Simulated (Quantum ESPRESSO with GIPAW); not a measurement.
# CdSe: ¹¹³Cd shift tensor and powder pattern

Cadmoselite (CdSe), hexagonal, space group P6₃mc (No. 186). The magnetic shielding tensors come from a GIPAW calculation (PBE, Quantum ESPRESSO), after the atoms had been relaxed in the given cell. The plot shows what the Cd site would give in a powder that doesn't spin, from the shielding tensor alone; couplings to other nuclei are left out, and 0.96 ppm of broadening is added. No reference line is used, so all values count from the isotropic shift.

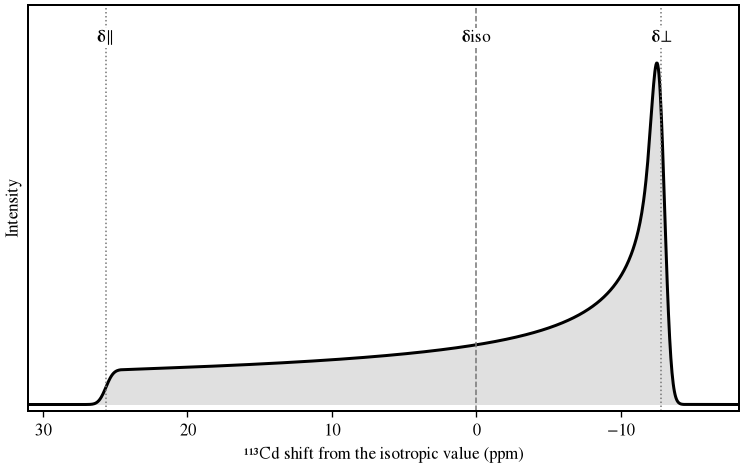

Each Cd atom has four Se at 2.63 Å. Two of the three principal shifts coincide, so the pattern has one high edge at δ⊥ = −12.8 ppm, where the field lies across the unique axis, and runs out at δ∥ = 25.6 ppm, where it lies along it. Far more crystallites have the axis across the field than along it, which is why the edge at δ⊥ is the high one. The span is 38.4 ppm and the skew −1.00. Fast spinning at the magic angle would gather all this into one line at zero, the mean of the three.

Wall times in the study that this comes from, which may hold more runs than are used here (PBE, CdSe, 4 atoms, k-mesh 12×12×6, cutoff 65 Ry), all on 4 MPI ranks of Intel Xeon at 2.70GHz, shared host:

| program | run | wall time |
| --- | --- | --- |
| Quantum ESPRESSO's pw.x | SCF | 4.7 min |
| Quantum ESPRESSO's gipaw.x | NMR shieldings | 56 min |

Each time is that of one step. Some steps read the files of earlier runs, which need not all be listed here.

[This study's Quantum ESPRESSO runs used a patched development version (8.0dev).]
